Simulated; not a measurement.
# SiO2 (P3_121): P_Si, q = −1, part 2 of 3

Aim: the structure, spin and electronic states of P_Si in SiO2 (P3_121) with charge −1. The model is a cell of 72 host atoms with 1 Si taken out and 1 P put in.

Plane-wave PAW DFT, r2SCAN, HSE06 and PBE0 form with 0.4 exact exchange; relaxation and single points of a defect supercell at fixed charge in a uniform background.

So far: The structure; Geometry, r2SCAN.

## (2) Geometry, r2SCAN (continued)

Level of this step: plane-wave PAW DFT, r2SCAN; relaxation of all atoms of a supercell at fixed charge in a uniform background; PAW set soft_1.

Relaxation path (22 of 33):

```csv
step,energy less that of the first step (eV),largest force component (eV/Å)
1,0.0000,4.5638
3,-3.9713,2.9954
4,-4.8942,1.3277
6,-5.5778,0.9055
7,-5.7303,1.3062
9,-6.2142,0.9452
10,-6.3724,0.9392
12,-6.6476,0.8111
13,-6.7556,0.8327
15,-6.8454,0.5638
16,-6.9699,0.3648
18,-7.0315,0.4360
19,-7.0591,0.1885
21,-7.0666,0.0375
22,-7.0704,0.0470
24,-7.0726,0.0735
25,-7.0718,0.1817
27,-7.0742,0.0595
28,-7.0750,0.0664
30,-7.0753,0.0297
31,-7.0753,0.0277
33,-7.0756,0.0059
```

Relaxation steps 25, 30, 32 were tried and not accepted.

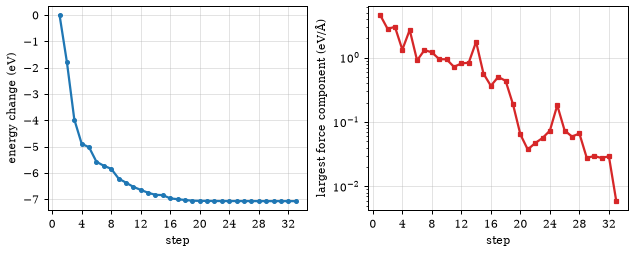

Energy and largest force along the relaxation.

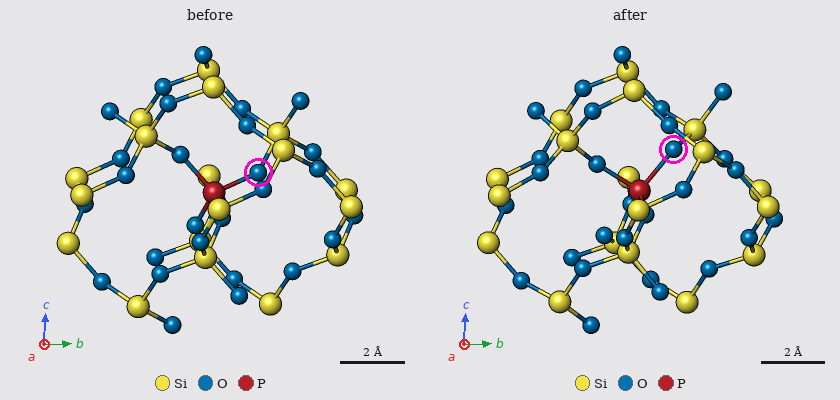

Before and after: the atoms that start within 5 Å of the centre. O14, which moves most, is ringed if it is among them.

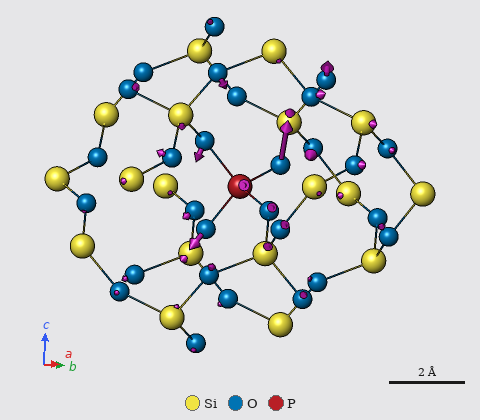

Displacements in the relaxation from the typed sites near the centre, exaggerated; the longest in the cell stands for 1.03 Å.

The atoms that moved most (Å, from the sites as typed, ahead of the random displacement):

```csv
atom,dx,dy,dz,length
O14,0.616,-0.158,0.814,1.033
O4,0.123,-0.328,-0.351,0.496
O35,-0.284,0.142,0.303,0.438
O34,0.322,-0.197,-0.180,0.418
P10,-0.265,0.208,0.034,0.338
O16,-0.080,-0.086,-0.306,0.328
O31,0.068,0.271,0.020,0.281
O17,-0.054,0.156,-0.213,0.270
```

The largest force component ends at 0.0059 eV/Å, within the tolerance of 0.02 eV/Å. The energy fell by 7.08 eV, counted from the randomly displaced start.

Neighbours of P10 at the end:

```csv
atom,distance (Å)
O16,1.653
O9,1.653
O14,1.783
O4,1.965
Si30,2.770
Si2,2.920
Si38,3.108
Si12,3.156
```

## (3) Geometry, HSE06

A change of functional changes the forces, most of all where a carrier localises, so the structure is relaxed again under HSE06.

The sampling is now the zone centre alone.

Input file qm1.hrelax/input.yaml:

```yaml
crystal:
  checkpoint: "../qm1.relax.run"
  host: checkpoint
total_charge: -1
basis:
  ecutwfc: 420
  xc_grid: 2
hamiltonian:
  xc: hse06
  pseudopotentials: { kind: paw, paw: { folder: soft_1 } }
kpoints:
  mp_grid: { grid: [1, 1, 1] }
scf:
  occupations: { method: fixed }
  max_iter: 100
output:
  forces: true
  charged_corrections:
    epsilon: [2.49, 2.49, 2.52]
    static_epsilon: [4.64, 4.64, 4.86]
    defect_position: [0.265514, 0.265514, 0.5]
relax:
  f_tol: 0.03
  max_steps: 40
  escape_saddle: false
checkpoint:
  write: "../qm1.hrelax.run"
  compress: false
  write_wavefunctions: true
  write_every: 100000
```

Command:

```
$ dft run input.yaml --threads 8 --pin off --max-ram 18841MiB --backend cpu --events-out ev --progress --plain --runs-dir out
```

Numbers of over 12 decimals in the logs are rounded to 6 here.

The program printed:

```text
[...]
crystal.checkpoint: the structure is that of <dir>, a `relax` run, at its step 33: its result, under r2scan at a charge of -1 e; 72 atoms read, 0 with a starting moment; this deck's functional is hse06; no density is read with it (checkpoint.read); [...]
exact exchange: scf.exx.singularity resolves to wigner_seitz, which cuts the screened interaction at the faces of the exchange supercell's Wigner-Seitz cell, so that each pair interacts once, at the shortest of its separations (the periodic images that this [...]
[...]
davidson cushion auto → on  (no smearing: the cushion is to keep the highest requested band from converging to the state above it; pin scf.eigensolver.cushion to override)
Crystal: 72 atoms, lattice volume = 908.797 Å³
Basis set: ecut = 420 eV, 17845 PW (Γ), exchange–correlation on 144×144×150 points (8 copies of the dense FFT grid, shifted against one another)
Bands: 265, of which v1, the nominal top of the filled ones, is band 193 counted from 1 (192 counted from 0)
Symmetry: 1 space group operations
[...]
k-points: 1
[...]
SCF iter   1: F=—  HF=-42721.595100 eV  |F-HF|=—  |Δ(HF+E_count)|=         —  Δρ=1.29e-1  dr2=1.34e2  ethr=1.00e-1  ⟨swp⟩=5.0  Hψ=975  notcnv=0
[...]
SCF iter  12: F=-42686.019379 eV  HF=-42686.019379 eV  |F-HF|=4.79e-9  |Δ(HF+E_count)|=   6.11e-8  Δρ=1.76e-6  dr2=1.39e-8  ethr=6.93e-11  ⟨swp⟩=4.0  Hψ=720  notcnv=0
SCF 1 converged in 12 iterations: F = -42686.019379 eV  dr2 = 1.39e-8
[...]
Exchange kernel: α = 0.2500, screened, ω = 0.2079 Å⁻¹, Wigner–Seitz truncation, v(0) = 892.1128 eV·Å³, q-mesh 1×1×1, nearest image of the exchange supercell L = 9.84 Å, pair-density grid 45×45×54, without the augmentation charges, whose exchange is taken in [...]
Frozen-core exchange: fock
[...]
SCF iter   6: F=-42694.173689 eV  HF=-42694.173693 eV  |F-HF|=3.72e-6  |Δ(HF+E_count)|=   1.12e-4  Δρ=4.04e-5  dr2=2.70e-5  ethr=1.08e-7  ⟨swp⟩=4.0  Hψ=632  notcnv=0
SCF 2 stopped early in 6 iterations: F = -42694.173689 eV  dr2 = 2.70e-5
  Residual-converged pass: ⟨swp⟩=5.0  Hψ=875  notcnv=0  max |occ|·‖R‖ = 5.1e-6 eV (tolerance 6.7e-6 eV)  dr2=2.85e-5  dr2_onsite=8.84e-7  max |Δocc| = 0.0e0
hybrid outer 1: dexx = +1.385e-1 eV, tail = 1.73e-4 eV
SCF iter   1: F=—  HF=-42694.172618 eV  |F-HF|=—  |Δ(HF+E_count)|=         —  Δρ=6.19e-5  dr2=2.83e-5  ethr=2.25e-7  ⟨swp⟩=7.0  Hψ=695  notcnv=0
[...]
SCF iter   4: F=-42694.172613 eV  HF=-42694.172613 eV  |F-HF|=5.53e-10  |Δ(HF+E_count)|=   5.42e-8  Δρ=3.01e-6  dr2=3.26e-8  ethr=1.17e-10  ⟨swp⟩=7.0  Hψ=729  notcnv=0  defer=4
SCF 3 converged in 4 iterations: F = -42694.172613 eV  dr2 = 3.26e-8
[...]
hybrid outer 2: dexx = +1.929e-6 eV, tail = 9.42e-8 eV, Δε = 3.72e-3 eV (about 9.42e-5 eV left of the loop's levels), ΔF = 1.18e-2 eV/Å (tail 1.22e-3)
relax step   1: F+E_penalty+E_count = -42694.17261292 eV  Δ(F+E_penalty+E_count) = +0.000e0 eV  max|allowed force component| = 2.227e-1 eV/Å  Δτ_max = 0.0000 Å  (22 SCF iters, accepted)
[...]
relax step   2: F+E_penalty+E_count = -42694.18192759 eV  Δ(F+E_penalty+E_count) = -9.315e-3 eV  max|allowed force component| = 1.034e-1 eV/Å  Δτ_max = 0.0080 Å  (8 SCF iters, dr2 threshold 3.10e-6 eV, accepted)
relax step   3: F+E_penalty+E_count = -42694.19256279 eV  Δ(F+E_penalty+E_count) = -1.064e-2 eV  max|allowed force component| = 1.663e-1 eV/Å  Δτ_max = 0.0194 Å  (11 SCF iters, accepted)
relax step   4: F+E_penalty+E_count = -42694.19356002 eV  Δ(F+E_penalty+E_count) = -9.972e-4 eV  max|allowed force component| = 2.355e-1 eV/Å  Δτ_max = 0.0673 Å  (11 SCF iters, dr2 threshold 5.97e-6 eV, accepted)
relax step   5: F+E_penalty+E_count = -42694.19499060 eV  Δ(F+E_penalty+E_count) = -1.431e-3 eV  max|allowed force component| = 1.479e-1 eV/Å  Δτ_max = 0.0324 Å  (11 SCF iters, dr2 threshold 5.55e-5 eV, accepted)
relax step   6: F+E_penalty+E_count = -42694.19056489 eV  Δ(F+E_penalty+E_count) = +4.426e-3 eV  max|allowed force component| = 4.692e-1 eV/Å  Δτ_max = 0.0999 Å  (10 SCF iters, dr2 threshold 8.62e-6 eV, rejected (line search))
relax step   7: F+E_penalty+E_count = -42694.20440693 eV  Δ(F+E_penalty+E_count) = -9.416e-3 eV  max|allowed force component| = 9.280e-2 eV/Å  Δτ_max = 0.0499 Å  (12 SCF iters, accepted)
relax step   8: F+E_penalty+E_count = -42694.20615217 eV  Δ(F+E_penalty+E_count) = -1.745e-3 eV  max|allowed force component| = 3.557e-2 eV/Å  Δτ_max = 0.0230 Å  (10 SCF iters, dr2 threshold 3.39e-6 eV, accepted)
relax step   9: F+E_penalty+E_count = -42694.20673368 eV  Δ(F+E_penalty+E_count) = -5.815e-4 eV  max|allowed force component| = 3.804e-2 eV/Å  Δτ_max = 0.0350 Å  (12 SCF iters, accepted)
[...]
relax step  10: F+E_penalty+E_count = -42694.20686124 eV  Δ(F+E_penalty+E_count) = -1.276e-4 eV  max|allowed force component| = 1.868e-2 eV/Å  Δτ_max = 0.0129 Å  (11 SCF iters, accepted)
hybrid SCF converged: 2 outer / 11 inner (+0 warm-up), last move |dexx| = 1.75e-6 eV, tail = 5.10e-8 eV
Stability not checked: this state was not tested for a lower state beside it, because the functional holds exact exchange (a hybrid, or Hartree-Fock), whose exchange loop this test does not read (fock_operator; see scf.lower_state_search)
Free energy (F): -42694.206861 eV
[...]
Internal energy: -42694.206861 eV  (E = F + TS)
E sigma→0 (E₀):  -42694.206861 eV
Fermi energy:    5.096945 eV
[...]
--- Forces (eV/Å), atoms counted from 1 ---
  atom   1  Si     0.00025146     0.00439481    -0.01342530
  atom   2  Si    -0.01034661     0.01678461     0.00209417
  [... 1 atom left out ...]
  atom   4  O     -0.00610734    -0.01057016    -0.00208832
  [... 3 atoms left out ...]
  atom   8  O      0.00001311     0.00050167    -0.00253583
  atom   9  O     -0.00425151     0.00286318    -0.00284954
  atom  10  P      0.00868988     0.00546075     0.01868622
  [... 1 atom left out ...]
  atom  12  Si     0.00534316    -0.00527251     0.00099950
  [... 1 atom left out ...]
  atom  14  O      0.00306678    -0.00945249    -0.00703979
  [... 1 atom left out ...]
  atom  16  O     -0.00202821     0.00459536    -0.00848077
  [... 13 atoms left out ...]
  atom  30  Si     0.00660074     0.00981662     0.01020300
  [... 7 atoms left out ...]
  atom  38  Si     0.00145549     0.00241219     0.00265999
  [... 34 atoms left out ...]
  max |Σ_I F_I| component: 4.18e-4 eV/Å
[...]
--- Band table (eV) ---
[...]
guard bands above this table: 25 of the run's 265 bands. The solve was not asked for them (output.publish_guard_bands: true or output.eigenvalues: true publishes all)
--- Relaxed structure (10 steps of the walk, 9 accepted, 0 SCFs on fresh bases) ---
  F+E_penalty+E_count = -42694.20686124 eV   max|allowed force component| = 1.868e-2 eV/Å
  atoms:
    - { symbol: Si, position: [0.261359, 0.262033, -0.001347] }
    - { symbol: Si, position: [0.000899, 0.218887, 0.325937] }
    [... 1 atom left out ...]
    - { symbol: O, position: [0.129096, 0.172669, 0.363437] }
    [... 3 atoms left out ...]
    - { symbol: O, position: [0.361799, 0.082019, 0.286272] }
    - { symbol: O, position: [0.412445, 0.311544, 0.444289] }
    - { symbol: P, position: [0.246335, 0.286119, 0.501599] }
    [... 1 atom left out ...]
    - { symbol: Si, position: [0.232087, 0.006898, 0.653842] }
    [... 1 atom left out ...]
    - { symbol: O, position: [0.345622, 0.402810, 0.634627] }
    [... 1 atom left out ...]
    - { symbol: O, position: [0.192841, 0.120323, 0.574761] }
    [... 13 atoms left out ...]
    - { symbol: Si, position: [0.250508, 0.487314, 0.679287] }
    [... 7 atoms left out ...]
    - { symbol: Si, position: [0.488616, 0.248587, 0.343913] }
    [... 34 atoms left out ...]
```

Elapsed: 7.1 min, on 8 threads of Arm Neoverse V1, shared host; peak memory 2.3 GiB.

Relaxation path:

```csv
step,energy less that of the first step (eV),largest force component (eV/Å)
1,0.0000,0.2227
2,-0.0093,0.1034
3,-0.0199,0.1663
4,-0.0209,0.2355
5,-0.0224,0.1479
6,-0.0180,0.4692
7,-0.0318,0.0928
8,-0.0335,0.0356
9,-0.0341,0.0380
10,-0.0342,0.0187
```

Relaxation step 6 was tried and not accepted.

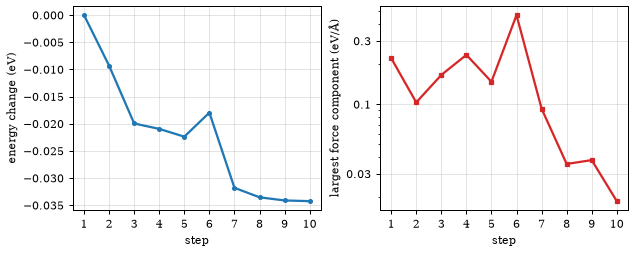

Energy and largest force along the relaxation.

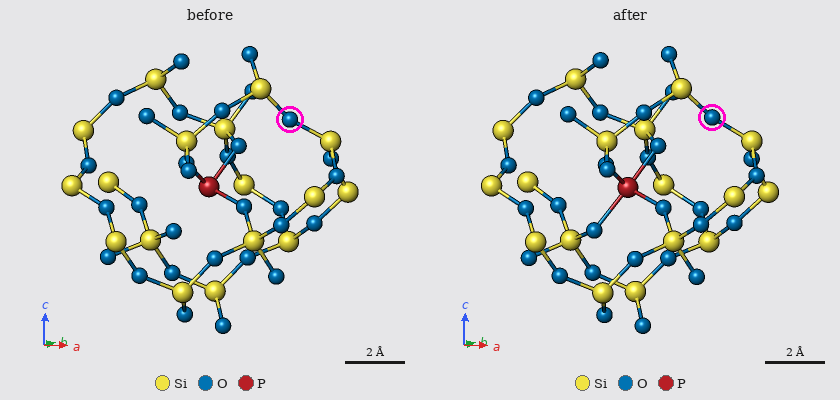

Before and after: the atoms that start within 5 Å of the centre. O51, which moves most, is ringed if it is among them.

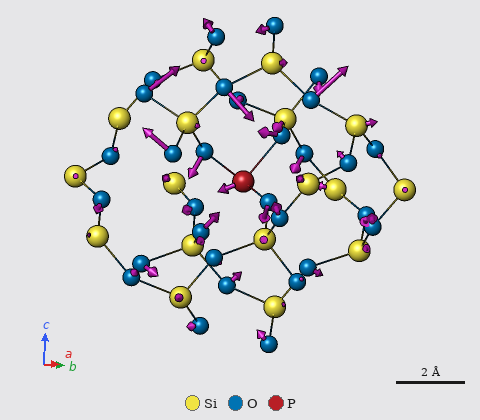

Displacements in the relaxation near the centre, exaggerated; the longest in the cell stands for 0.10 Å.

The atoms that moved most (Å):

```csv
atom,dx,dy,dz,length
O51,0.022,0.066,0.070,0.098
O33,-0.001,0.073,0.057,0.093
O17,0.033,0.051,-0.063,0.088
O71,0.046,0.054,-0.047,0.085
O32,-0.012,-0.059,0.046,0.076
O34,0.043,-0.042,-0.038,0.071
O16,0.013,-0.035,-0.052,0.064
O9,-0.047,0.011,-0.039,0.062
```

The largest force component ends at 0.0187 eV/Å, within the tolerance of 0.03 eV/Å. The energy fell by 0.03 eV.

Neighbours of P10 at the end:

```csv
atom,distance (Å)
O16,1.646
O9,1.647
O14,1.797
O4,1.879
Si30,2.747
Si2,2.880
Si38,3.102
Si12,3.147
```

## (4) Levels and charges at this geometry

This run also reports how far each state near the gap is spread.

Input file qm1.hyb/input.yaml:

```yaml
crystal:
  checkpoint: "../qm1.hrelax.run"
  host: checkpoint
total_charge: -1
basis:
  ecutwfc: 420
  xc_grid: 2
hamiltonian:
  xc: hse06
  pseudopotentials: { kind: paw, paw: { folder: soft_1 } }
kpoints:
  mp_grid: { grid: [1, 1, 1] }
scf:
  occupations: { method: fixed }
  max_iter: 100
output:
  forces: true
  charged_corrections:
    epsilon: [2.49, 2.49, 2.52]
    static_epsilon: [4.64, 4.64, 4.86]
    defect_position: [0.265514, 0.265514, 0.5]
  eigenvalues: true
  eigenstates: { localisation: true }
  populations: true
checkpoint:
  read: "../qm1.hrelax.run"
  write: "../qm1.hyb.run"
  compress: false
  write_wavefunctions: false
  write_every: 100000
```

The program printed:

```text
[...]
Crystal: 72 atoms, lattice volume = 908.797 Å³
Basis set: ecut = 420 eV, 17845 PW (Γ), exchange–correlation on 144×144×150 points (8 copies of the dense FFT grid, shifted against one another)
Bands: 265, of which v1, the nominal top of the filled ones, is band 193 counted from 1 (192 counted from 0)
Symmetry: 1 space group operations
[...]
k-points: 1
[...]
Stability of the state it starts from, as read at its close in the unpolarized treatment: not read, because the functional holds exact exchange (a hybrid, or Hartree-Fock), whose exchange loop this test does not read (fock_operator)
[...]
Frozen-core exchange: fock
[...]
SCF iter   2: F=-42694.206861 eV  HF=-42694.206861 eV  |F-HF|=2.18e-9  |Δ(HF+E_count)|=   1.18e-9  Δρ=1.48e-6  dr2=7.75e-9  ethr=4.30e-12  ⟨swp⟩=4.0  Hψ=786  notcnv=0
SCF 1 converged in 2 iterations: F = -42694.206861 eV  dr2 = 7.75e-9
[...]
atom  14  O      0.00305360    -0.00932151    -0.00726220
  [... 1 atom left out ...]
  atom  16  O     -0.00211982     0.00469633    -0.00836685
  [... 13 atoms left out ...]
  atom  30  Si     0.00658782     0.00986897     0.01021733
  [... 7 atoms left out ...]
  atom  38  Si     0.00142040     0.00245564     0.00266720
  [... 34 atoms left out ...]
  max |Σ_I F_I| component: 2.20e-4 eV/Å
[...]
F Makov-Payne    = n/a  (the rows are of the electrons' constant alone; dft place-levels tells what screens the charge)
[...]
--- Band table (eV) ---
[...]
--- Löwdin populations: 72 sites ---
  site symbol       q [e]
     0     Si      2.2091
     1     Si      2.2625
  [... 1 atom left out ...]
     3      O      6.8105
  [... 3 atoms left out ...]
     7      O      6.7877
     8      O      6.7462
     9      P      3.6959
  [... 1 atom left out ...]
    11     Si      2.2336
  [... 1 atom left out ...]
    13      O      6.7884
  [... 1 atom left out ...]
    15      O      6.7465
  [... 13 atoms left out ...]
    29     Si      2.2716
  [... 7 atoms left out ...]
    37     Si      2.2283
  [... 34 atoms left out ...]
  spilling = 0.013990 (of n_electrons = 386.000000)
[key lines of the parts left out:]
Free energy (F): -42694.206861 eV
Fermi energy:    5.096943 eV
```

Wall time 41 s (8 threads); peak memory 2.3 GiB.

From eigenstates.tsv, first k-point; energies on the run's zero. The participation number counts the atoms that a state is spread over, of 72; bands count from 0.

```csv
spin,band,energy (eV),occupation,participation,largest share on,share
both,187,1.087,2.00,32.9,O9,0.06
both,188,1.174,2.00,25.9,O51,0.09
both,189,1.213,2.00,18.5,O9,0.13
both,190,1.732,2.00,4.4,O14,0.43
both,191,2.051,2.00,3.4,O4,0.50
both,192,5.097,2.00,3.8,P10,0.42
both,193,9.061,0.00,65.1,O41,0.02
both,194,10.410,0.00,7.1,P10,0.35
both,195,10.924,0.00,52.3,O27,0.03
both,196,11.066,0.00,44.1,P10,0.09
both,197,11.220,0.00,50.3,O25,0.04
```

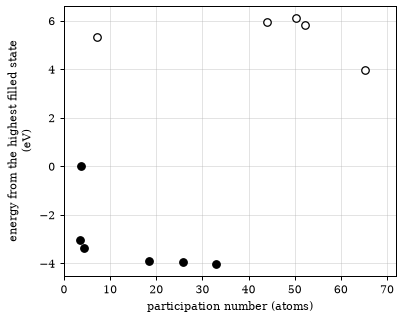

States next to the filling edge at the first k-point: energy against spread. Filled marks are occupied, open marks empty.

Under HSE06 at the zone centre alone, the highest filled state is spread over 4 of 72 atoms, and the lowest empty one, 3.96 eV above it, is spread over 65 of 72 atoms.

Löwdin populations of the atoms near the centre, and their excess over far atoms of the same element, which can also hold differences between inequivalent host sites (the log counts sites from 0):

```csv
atom,distance from the centre (Å),electrons,excess
P10,0.34,3.696,-
O9,1.42,6.746,-0.046
O16,1.48,6.746,-0.046
O14,1.87,6.788,-0.004
O4,1.90,6.810,0.018
Si38,2.84,2.228,0.019
Si12,2.92,2.234,0.024
Si30,2.98,2.272,0.062
```

(Part 2 of 3 ends here.)

[Logs are printed without paths, hosts, clocks, repeated set-up lines and the standing remarks that a program may print on its own settings, such as how far it seeks lower states.]

[Hosts, paths, dates, database ids (printed as entryN), source tags and the programs' standing remarks are cut or masked in the printed files.]

[A defect's name tells the site on which it was built; relaxed atoms can leave that site.]

[For some hosts the program warned that the k-mesh of the response run may be too coarse for force constants and the static dielectric constant; such warnings are not shown here.]
